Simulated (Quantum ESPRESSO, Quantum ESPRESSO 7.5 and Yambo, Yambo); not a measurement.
**Quasiparticle gap of WS2 (2H monolayer) in Yambo**

How does a plane-wave GW calculation on WS2 (2H monolayer) run from the first input to the gap?

Method: PBE and many-body steps on it, plane waves, in Quantum ESPRESSO 7.5 and Yambo 5.3.0.

**Experimental background.**

- Gap 2.27 eV: quasiparticle gap, capped by bilayer graphene, n=1 energy plus inferred exciton binding energy; reflectance contrast spectroscopy with empirical scaling; 70 K; monolayer (exfoliated monolayer covered with bilayer graphene) on fused silica (“Coulomb engineering of the bandgap and excitons in two-dimensional materials”, 2017, pmc:5418602).

- Gap 2.06 eV: optical gap, A exciton n=1, capped by bilayer graphene; reflectance contrast spectroscopy; 70 K; monolayer (exfoliated monolayer covered with bilayer graphene) on fused silica (“Coulomb engineering of the bandgap and excitons in two-dimensional materials”, 2017, pmc:5418602).

- Gap 2.72 eV: quasiparticle gap from STS in WS2 area away from isolated Mo atoms; STS; 87 K; monolayer on graphite (“Microscopic basis for the band engineering of Mo1−xWxS2-based heterojunction”, 2015, pmc:4595798).

- Gap 2.101 eV: optical gap, A exciton (X_A) absorption maximum at K; monochromated EELS in STEM; 150 K; monolayer (“Nanoscale modification of WS2 trion emission by its local electromagnetic environment”, 2021, arxiv:2102.06140).

- Gap 2.14 eV: transport (quasiparticle) gap of monolayer from electron and hole threshold voltage difference; ionic liquid gated FET transport; 240 K; monolayer (exfoliated monolayer on SiO2/Si covered by DEME-TFSI ionic liquid) (“Mono- and Bilayer WS2 Light-Emitting Transistors”, 2014, arxiv:1403.7551).

This is a selection; 30 further reports are not listed.

Most raw output is cut from this account.

### 1. The structure

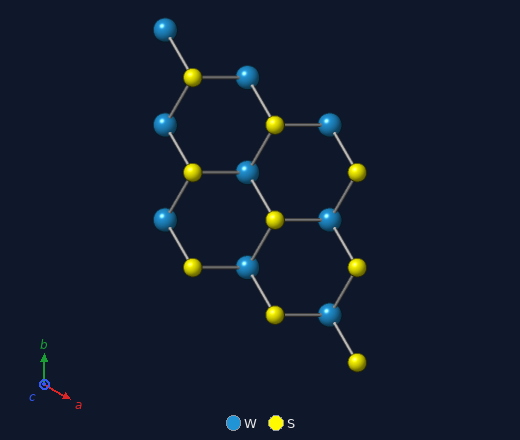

The cell as given, from above (tungsten blue, sulfur yellow). 3×3×1 cells are drawn.

The cell holds 3 atoms: 1 W and 2 S. Its edges and angles: a = 3.187 Å, b = 3.187 Å, c = 16.000 Å, α = 90.0°, β = 90.0°, γ = 120.0°. Vacuum lies along c.

The structure was relaxed with PBE. The runs that relaxed it are not among those shown. Spin-orbit coupling is left out unless a step names it.

### 2. Ground state

This step: Quantum ESPRESSO 7.5; DFT, PBE, plane waves, norm-conserving pseudopotentials.

The ground-state density comes first.

pw.in

```
&control
  calculation = 'scf'
  prefix = 'x'
  outdir = 'o'
  pseudo_dir = 'pseudo'
/
&system
  ibrav = 0
  nat = 3
  ntyp = 2
  ecutwfc = 62.0
  nbnd = 18
  force_symmorphic = .true.
/
&electrons
  conv_thr = 1e-10
  electron_maxstep = 80
  mixing_beta = 0.5
/
ATOMIC_SPECIES
  W 183.84 W.upf
  S 32.06 S.upf
CELL_PARAMETERS angstrom
  3.1869316789 -0.0000000002 0.0000000000
  -1.5934658393 2.7599637942 0.0000000000
  0.0000000000 0.0000000000 16.0000000000
ATOMIC_POSITIONS crystal
  W 0.3333333333 0.6666666667 0.5000000000
  S 0.6666666667 0.3333333333 0.5982131476
  S 0.6666666667 0.3333333333 0.4017868524
K_POINTS automatic
  12 12 1 0 0 0
```

Run with:

```bash
$ OMP_NUM_THREADS=1 mpirun -n 8 pw.x -nk 8 -in pw.in > pw.out
```

Elapsed: 11 s, on 8 MPI ranks of AMD EPYC 7B13 (Zen 3), shared host; peak memory 0.79 GiB; 86 s of CPU time.

This step gave:

```
total energy               : -2667.1884 eV
gap                        : 1.811 eV
k of the valence top       : 0.3333, 0.3333, 0
k of the conduction bottom : 0.3333, 0.3333, 0
least direct gap           : 1.811 eV
```

The gap is direct, at (0.333, 0.333, 0.000).

### 3. Bands along the symmetry lines

Levels along a band path, at the cheap level, show where the edges lie and whether the meshes to come will hold them.

pw.in

```
&control
  calculation = 'bands'
  prefix = 'x'
  outdir = 'o'
  pseudo_dir = 'pseudo'
/
&system
  ibrav = 0
  nat = 3
  ntyp = 2
  ecutwfc = 62.0
  nbnd = 19
  force_symmorphic = .true.
/
&electrons
  conv_thr = 1e-9
  electron_maxstep = 80
  diago_full_acc = .true.
  diago_thr_init = 5e-6
/
ATOMIC_SPECIES
  W 183.84 W.upf
  S 32.06 S.upf
CELL_PARAMETERS angstrom
  3.1869316789 -0.0000000002 0.0000000000
  -1.5934658393 2.7599637942 0.0000000000
  0.0000000000 0.0000000000 16.0000000000
ATOMIC_POSITIONS crystal
  W 0.3333333333 0.6666666667 0.5000000000
  S 0.6666666667 0.3333333333 0.5982131476
  S 0.6666666667 0.3333333333 0.4017868524
K_POINTS crystal
  25
  0.00000000 0.00000000 0.00000000 1
  0.06250000 0.00000000 0.00000000 1
  0.12500000 0.00000000 0.00000000 1
  0.18750000 0.00000000 0.00000000 1
  0.25000000 0.00000000 0.00000000 1
  0.31250000 0.00000000 0.00000000 1
  0.37500000 0.00000000 0.00000000 1
  0.43750000 0.00000000 0.00000000 1
  0.50000000 0.00000000 0.00000000 1
  0.47916667 0.04166667 0.00000000 1
  0.45833333 0.08333333 0.00000000 1
  0.43750000 0.12500000 0.00000000 1
  0.41666666 0.16666666 0.00000000 1
  0.39583333 0.20833333 0.00000000 1
  0.37500000 0.25000000 0.00000000 1
  0.35416666 0.29166666 0.00000000 1
  0.33333333 0.33333333 0.00000000 1
  0.29166666 0.29166666 0.00000000 1
  0.25000000 0.25000000 0.00000000 1
  0.20833333 0.20833333 0.00000000 1
  0.16666666 0.16666666 0.00000000 1
  0.12500000 0.12500000 0.00000000 1
  0.08333333 0.08333333 0.00000000 1
  0.04166667 0.04166667 0.00000000 1
  0.00000000 0.00000000 0.00000000 1
```

Wall time 4.8 s (8 MPI ranks); peak memory 0.69 GiB; 36 s of CPU time.

Numbers from this step:

```
gap                        : 1.811 eV
k of the valence top       : 0.3333, 0.3333, 0
k of the conduction bottom : 0.3333, 0.3333, 0
least direct gap           : 1.811 eV
```

The gap is 1.811 eV, as in the run before at this level.

Electronic bands along the path, in eV, zero at the top of the highest filled band:

| point | band 10 | band 11 | band 12 | band 13 | band 14 | band 15 | band 16 | band 17 |
| --- | --- | --- | --- | --- | --- | --- | --- | --- |
| Γ | -2.10 | -1.62 | -1.62 | -0.04 | 2.87 | 2.87 | 3.02 | 3.02 |
| M | -3.39 | -2.12 | -1.28 | -0.92 | 2.84 | 3.28 | 4.03 | 4.69 |
| K | -3.88 | -3.23 | -2.37 | 0.00 | 1.81 | 3.33 | 4.01 | 5.49 |
| Γ | -2.10 | -1.62 | -1.62 | -0.04 | 2.87 | 2.87 | 3.02 | 3.02 |

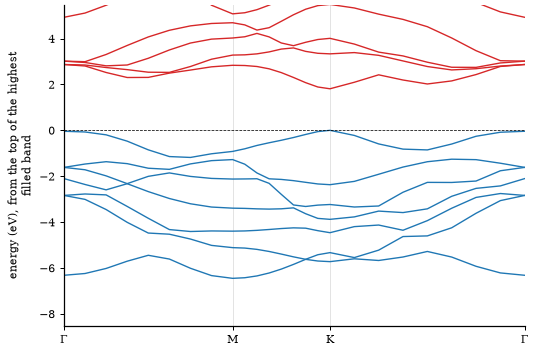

Electronic bands along the path; lines of filled and empty bands in two colours.

### 4. Empty states on the mesh, 9×9×1 mesh, 79 bands

The sums over transitions need many empty states on a uniform mesh; this step solves for them.

pw.in

```
&control
  calculation = 'nscf'
  prefix = 'x'
  outdir = 'o'
  pseudo_dir = 'pseudo'
/
&system
  ibrav = 0
  nat = 3
  ntyp = 2
  ecutwfc = 62.0
  nbnd = 79
  force_symmorphic = .true.
/
&electrons
  conv_thr = 1e-9
  electron_maxstep = 80
  diago_full_acc = .true.
  diago_thr_init = 5e-6
/
ATOMIC_SPECIES
  W 183.84 W.upf
  S 32.06 S.upf
CELL_PARAMETERS angstrom
  3.1869316789 -0.0000000002 0.0000000000
  -1.5934658393 2.7599637942 0.0000000000
  0.0000000000 0.0000000000 16.0000000000
ATOMIC_POSITIONS crystal
  W 0.3333333333 0.6666666667 0.5000000000
  S 0.6666666667 0.3333333333 0.5982131476
  S 0.6666666667 0.3333333333 0.4017868524
K_POINTS automatic
  9 9 1 0 0 0
```

Run with:

```bash
$ OMP_NUM_THREADS=1 mpirun -n 8 pw.x -nk 4 -in pw.in > pw.out
```

The job ended after 6.5 s (8 MPI ranks; peak memory 0.68 GiB).

Numbers from this step:

```
gap                                                           : 1.811 eV
k of the valence top                                          : 0.3333, 0.3333, 0
k of the conduction bottom                                    : 0.3333, 0.3333, 0
least direct gap                                              : 1.811 eV
k points computed                                             : 12
lowest point of the top converged band, above the valence top : 32.10 eV
```

On this mesh the gap is 1.811 eV.

### 5. Conversion and set-up

This step: Yambo 5.3.0; conversion and set-up on PBE, plane waves, norm-conserving pseudopotentials.

The states are converted to the many-body program's format and the q mesh is built.

Run with:

```bash
$ (cd o/x.save; p2y > p2y.log; mv SAVE ../..); yambo > setup.log
```

### 6. Screening and self-energy, 9×9×1 mesh, 79 bands, screening to 108.8 eV

G0W0 replaces the xc potential by the self-energy, built once from these orbitals. Only a window of levels is corrected, while the sums run over the empty bands that the input names.

This step: G0W0 on PBE, plane waves, norm-conserving pseudopotentials.

gw1.in

```
HF_and_locXC
gw0
dyson
ppa
em1d
rim_cut
rim_w
RandQpts= 3000000
RandGvec= 100 RL
CUTGeo= "slab z"
RandGvecW= 9 RL
EXXRLvcs= 62 Ry
VXCRLvcs= 248 Ry
Chimod= "HARTREE"
% BndsRnXp
 1 | 79 |
%
NGsBlkXp= 8 Ry
% LongDrXp
 1 | 1 | 0 |
%
% GbndRnge
 1 | 79 |
%
DysSolver= "n"
ExtendOut
PPAPntXp= 27.21138 eV
% QPkrange
 1 | 12 | 7 | 18 |
%
```

Run with:

```bash
$ OMP_NUM_THREADS=1 mpirun -n 8 yambo -F gw1.in -J gw1 -C gw1 > gw1.log
```

This step gave:

```
G0W0 gap on the mesh                         : 2.878 eV
starting gap on the mesh                     : 1.811 eV
k of the valence top                         : 0.3333, 0.3333, 0
k of the conduction bottom                   : 0.3333, 0.3333, 0
least direct G0W0 gap on the computed points : 2.878 eV
Z at the valence top                         : 0.7683
Z at the conduction bottom                   : 0.7688
```

The gap on the mesh goes from 1.81 eV to 2.88 eV, a correction of +1.07 eV.

Limits: finite bands, cutoff and mesh; no spin-orbit coupling. v1 is the top filled band, c1 the lowest empty one. The levels before and after the correction (eV, zero at the valence-band top of each column):

|  | conduction bottom | valence top |
| --- | --- | --- |
| Kohn-Sham | 1.81 | 0.00 |
| G0W0 | 2.88 | 0.00 |

|  | level | energy (eV) |
| --- | --- | --- |
| Kohn-Sham | (0.333 0.333 0) v4 | -3.881 |
| Kohn-Sham | (0.333 0.333 0) v3 | -3.234 |
| Kohn-Sham | (0.333 0.333 0) v2 | -2.370 |
| Kohn-Sham | (0.333 0.333 0) v1 | 0.000 |
| Kohn-Sham | (0.333 0.333 0) c1 | 1.811 |
| Kohn-Sham | (0.333 0.333 0) c2 | 3.334 |
| Kohn-Sham | (0.333 0.333 0) c3 | 4.010 |
| Kohn-Sham | (0.333 0.333 0) c4 | 5.489 |
| G0W0 | (0.333 0.333 0) v4 | -4.521 |
| G0W0 | (0.333 0.333 0) v3 | -3.966 |
| G0W0 | (0.333 0.333 0) v2 | -2.961 |
| G0W0 | (0.333 0.333 0) v1 | 0.000 |
| G0W0 | (0.333 0.333 0) c1 | 2.878 |
| G0W0 | (0.333 0.333 0) c2 | 4.314 |
| G0W0 | (0.333 0.333 0) c3 | 5.107 |
| G0W0 | (0.333 0.333 0) c4 | 6.741 |

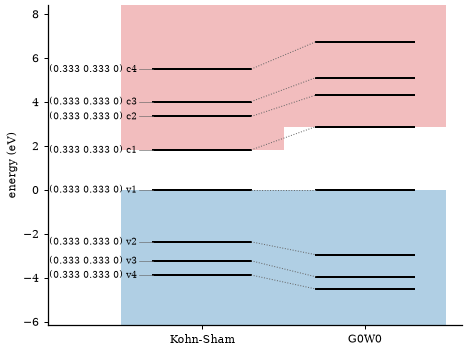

Levels before and after the correction. Shaded: valence and conduction bands.

### 7. Where the time went

Times are wall times on the hardware named with each run, good to a factor of about two.

| step | time | memory (GiB) |
| --- | --- | --- |
| ground state | 11 s | 0.79 |
| bands along the symmetry lines | 4.8 s | 0.69 |
| empty states on the mesh | 6.5 s | 0.68 |

### 8. What came out

* PBE gap: 1.81 eV, direct
* G0W0 gap on the mesh: 2.88 eV
* GW settings: 9×9×1 mesh, 79 bands, screening to 108.8 eV, Godby-Needs plasmon pole
* known limits: not at the basis limit; no spin-orbit coupling

In words: G0W0 moves the gap on the mesh from 1.81 eV to 2.88 eV (+1.07 eV), with Z of 0.77 and 0.77 at the edges. The dearest step here is «screening and self-energy». Against experiment, by G0W0@PBE: the gap of 2.88 eV lies +0.61 eV from the measured 2.27 eV (electronic, 70 K, on fused silica, 2017); the direct gap of 2.88 eV lies +0.82 eV from the measured 2.06 eV (exciton, 70 K, on fused silica, 2017); the gap of 2.88 eV lies +0.16 eV from the measured 2.72 eV (electronic, 87 K, on graphite, 2015); the direct gap of 2.88 eV lies +0.78 eV from the measured 2.101 eV (exciton, 150 K, encapsulated, suspended, 2021); the gap of 2.88 eV lies +0.74 eV from the measured 2.14 eV (transport, 240 K, 2014). An exciton line or allowed optical edge lies below the quasiparticle gap by the binding energy; a forbidden edge can push the onset above it. The computed sheet is free-standing; a substrate or cover screens it further and lowers both gap and binding, while the exciton line moves little. The calculation has static nuclei and no excitons; a measured gap holds zero-point and thermal motion, which mostly lowers it. A miss this large is more than these effects usually give: the weak screening of a free sheet binds excitons tightly, and optical edges lie far under the quasiparticle gap. With atoms this heavy the missing spin-orbit coupling can matter too. Bands and cutoff are finite, so the gap is not at the basis limit. The miss can reach some tenths of an eV and take either sign; the mesh is an error of its own.

[Paths, hosts, dates, memory and timing lines, banners, echoed tables and standing remarks are left out of the program output.]

[Logs are printed without paths, hosts, clocks, repeated set-up lines and the standing remarks that a program may print on its own settings, such as how far it seeks lower states.]

[Runs of the session that timed out or met a known fault of the program may be left out.]

[Hosts, paths, dates, database ids (printed as entryN), source tags and the programs' standing remarks are cut or masked in the printed files.]
